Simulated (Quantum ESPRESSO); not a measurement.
# O K edges of LiTiO2, SrCoO3 and Ag2PdO2

What does the O K edge say about the empty states of the neighbours?

Each spectrum comes from a core-hole supercell calculation (Quantum ESPRESSO XSpectra, LDA (with +U on some cations), excited-electron core hole (neutral cell), supercells with 5.4 to 5.8 Å between holes, Lorentzian half width 0.4 eV up to 4 eV, rising linearly to 1.75 eV at 25 eV (folded afterwards from narrower runs)). Logs are left out.

## (1) The absorbers

| crystal | absorber's surroundings | own zero (eV) | rising edge (eV) | first and strongest maxima up to 24 eV above its own zero, eV (height) |
| --- | --- | --- | --- | --- |
| LiTiO2 (R-3m) | 3 Ti at 2.06 Å and 3 Li at 2.14 Å (distorted octahedral, site symmetry 3m) | 526.1 | 526.2 | 0.8 eV (0.94), 3.1 eV (1.81), 8.3 eV (1.92) and 11.6 eV (1.15) |
| SrCoO3 (Pm-3m) | 2 Co at 1.91 Å (linear, site symmetry 4/mmm) | 523.1 | 523.5 | 0.9 eV (0.84), 7.6 eV (1.70), 13.6 eV (1.87) and 21.8 eV (0.79) |
| Ag2PdO2 (Immm) | 2 Pd at 2.03 Å and 2 Ag at 2.28 Å (4-fold, site symmetry mm2) | 524.9 | 524.6 | 0.8 eV (2.24), 4.3 eV (1.14), 6.7 eV (1.29) and 13.4 eV (0.98) |

The rising edge is the photon energy at which the scaled intensity first reaches 0.6 (total-energy differences, less 8.8 eV, the free-atom term for the hole's spin); it carries a common error. In the free atom LDA prices this hole about 4 eV below PBE, which is itself good to a few eV.

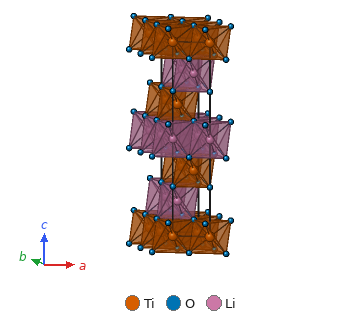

LiTiO2 (R-3m) (titanium orange, oxygen blue, lithium pink). 1×2×1 conventional cells are drawn. Some periodic images of atoms are drawn too.

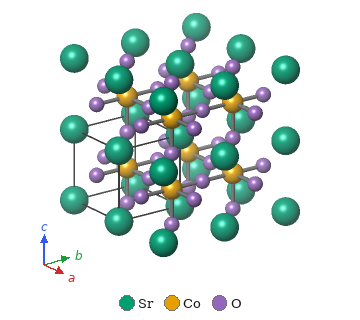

SrCoO3 (Pm-3m) (strontium teal, cobalt orange, oxygen purple). 2×2×2 cells are drawn. Some periodic images of atoms are drawn too.

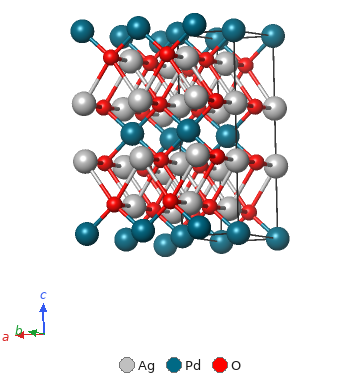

Ag2PdO2 (Immm) (silver light grey, palladium blue, oxygen red). 2×2×1 conventional cells are drawn. Some periodic images of atoms are drawn too.

## (2) The spectra

Energy from 523.1 eV, the lowest zero; each curve has a mean of 1 over its first 20 eV:

| E (eV) | LiTiO2 | SrCoO3 | Ag2PdO2 |
| --- | --- | --- | --- |
| -2.0 | 0.04 | 0.07 | 0.06 |
| -0.5 | 0.05 | 0.20 | 0.11 |
| 1.0 | 0.09 | 0.84 | 0.35 |
| 2.5 | 0.27 | 0.60 | 2.23 |
| 4.0 | 0.94 | 0.26 | 0.99 |
| 5.5 | 1.09 | 0.58 | 1.07 |
| 7.0 | 0.87 | 1.50 | 1.10 |
| 8.5 | 1.41 | 1.26 | 1.28 |
| 10.0 | 1.70 | 0.95 | 0.93 |
| 11.5 | 1.89 | 1.40 | 0.87 |
| 13.0 | 1.15 | 1.70 | 0.97 |
| 14.5 | 1.15 | 1.60 | 0.97 |
| 16.0 | 0.79 | 1.08 | 0.96 |
| 17.5 | 0.52 | 0.69 | 0.75 |
| 19.0 | 0.52 | 0.65 | 0.60 |
| 20.5 | 0.50 | 0.71 | 0.59 |
| 22.0 | 0.44 | 0.79 | 0.65 |
| 23.5 | 0.43 | 0.63 | 0.73 |
| 25.0 | 0.53 | 0.53 | 0.81 |
| 26.5 | 0.60 | 0.49 | 0.87 |
| 28.0 | 0.69 | 0.52 | 0.87 |
| 29.5 | 0.86 | 0.57 | 0.75 |
| 31.0 | 0.98 | 0.59 | 0.70 |

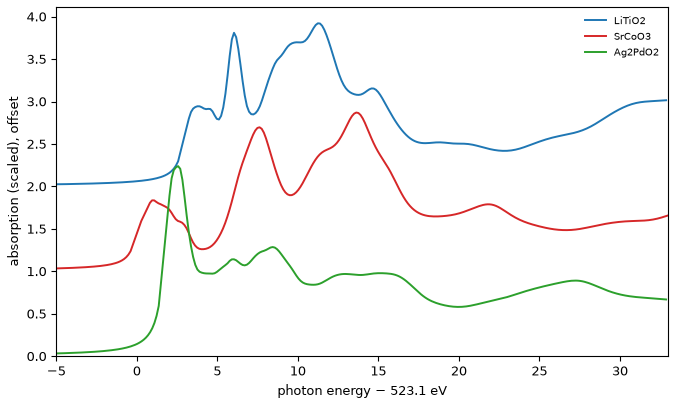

The O K edges.

## (3) Reading

After the best relative shift (up to 4 eV allowed) the most alike pair, SrCoO3 (Pm-3m) and LiTiO2 (R-3m), differs by 37 % r.m.s., the least alike, Ag2PdO2 (Immm) and SrCoO3 (Pm-3m), by 49 %. Between 0 and 20 eV on the axis shown, these two part most near 2.6 eV, where Ag2PdO2 (Immm) is higher by 1.6. The rising edges span 2.7 eV, lowest for SrCoO3 (Pm-3m). For LiTiO2 (R-3m): a K edge sees empty p states; the first features are O p mixed into the empty d states of the Ti neighbours, and the broad ones above probably into the cations' higher empty bands. For SrCoO3 (Pm-3m): a K edge sees empty p states; the first features are O p mixed into the empty d states of the Co neighbours, and the broad ones above probably into the cations' higher empty bands. For Ag2PdO2 (Immm): a K edge sees empty p states; the first features are O p mixed into the empty d states of the Pd neighbours, and the broad ones above probably into the cations' higher empty bands.

The spins start ferromagnetically in a simple order, which needn't be the measured one; gap and edge can depend on it. Lifetime broadening is put in by hand, and intensities beyond about 20 eV depend on it. An odd electron count makes a spin-paired run metallic (right for a metal, not for a magnetic or distorted insulator) in LiTiO2 (R-3m). No gap over 0.35 eV is found on the unit cell's mesh (right for a metal, a fault of the functional for a small-gap or correlated insulator) in LiTiO2 (R-3m), SrCoO3 (Pm-3m) and Ag2PdO2 (Immm). All cells keep the holes under 6.5 Å apart, so shapes are probably not fully converged. The structures are entries of the Crystallography Open Database and the Materials Project (computed), used as given.

Wall times in the study that this comes from, which may hold more runs than are used here, on shared hosts:

| program | run | level | formula | atoms | k-mesh | cutoff | core hole | hardware | runs | wall time |
| --- | --- | --- | --- | --- | --- | --- | --- | --- | --- | --- |
| Quantum ESPRESSO's pw.x | SCF | LDA | Ag2PdO2 | 5 | 11×11×11 | 50 Ry | – | 4 MPI ranks of AMD EPYC 9R14 (Zen 4) | 1 | 79 s |
| Quantum ESPRESSO's pw.x | SCF | LDA | Ag2PdO2 | 10 | 6×5×6 | 50 Ry | various | 4 MPI ranks of AMD EPYC 9R14 (Zen 4) | 3 | 71 to 77 s each |
| Quantum ESPRESSO's ld1.x | pseudopotential | LDA | Ag2PdO2 | 10 | – | – | XCH | 1 thread of AMD EPYC 9R14 (Zen 4) | 1 | 0.83 s |
| Quantum ESPRESSO's xspectra.x | absorption spectrum | LDA | Ag2PdO2 | 10 | 7×6×7 | 50 Ry | XCH | 4 MPI ranks of AMD EPYC 9R14 (Zen 4) | 1 | 6.5 min |
| Quantum ESPRESSO's pw.x | SCF | LDA, spin-polarised | SrCoO3 | 5 | 7×7×7 | 50 Ry | – | 4 MPI ranks of Arm Neoverse V1 | 1 | 52 s |
| Quantum ESPRESSO's pw.x | SCF | LDA, spin-polarised | SrCoO3 | 10 | 7×7×7 | 50 Ry | various | 4 MPI ranks of Arm Neoverse V1 | 3 | 2.2 to 3.9 min each |
| Quantum ESPRESSO's ld1.x | pseudopotential | LDA | SrCoO3 | 10 | – | – | XCH | 1 thread of Arm Neoverse V1 | 1 | 0.64 s |
| Quantum ESPRESSO's xspectra.x | absorption spectrum | LDA | SrCoO3 | 10 | 8×8×8 | 50 Ry | XCH | 4 MPI ranks of Arm Neoverse V1 | 1 | 13 min |
| Quantum ESPRESSO's pw.x | SCF | LDA+U | LiTiO2 | 4 | 11×11×11 | 52 Ry | – | 4 MPI ranks of Arm Neoverse V2 | 1 | 3.3 min |
| Quantum ESPRESSO's pw.x | SCF | LDA+U | LiTiO2 | 16 | 5×5×5 | 52 Ry | various | 4 MPI ranks of Arm Neoverse V2 | 2 | 6.2 to 6.6 min each |
| Quantum ESPRESSO's ld1.x | pseudopotential | LDA+U | LiTiO2 | 16 | – | – | XCH; HCH | 1 thread of Arm Neoverse V2 | 2 | 0.67 to 0.68 s each |
| Quantum ESPRESSO's xspectra.x | absorption spectrum | LDA+U | LiTiO2 | 16 | 6×6×6 | 52 Ry | XCH | 4 MPI ranks of Arm Neoverse V2 | 1 | 7.4 min |

Each time is that of one step. Some steps read the files of earlier runs, which need not all be listed here.

[Hosts, paths, dates, database ids (printed as entryN), source tags and the programs' standing remarks are cut or masked in the printed files.]

[This study's Quantum ESPRESSO runs used version 7.5.]
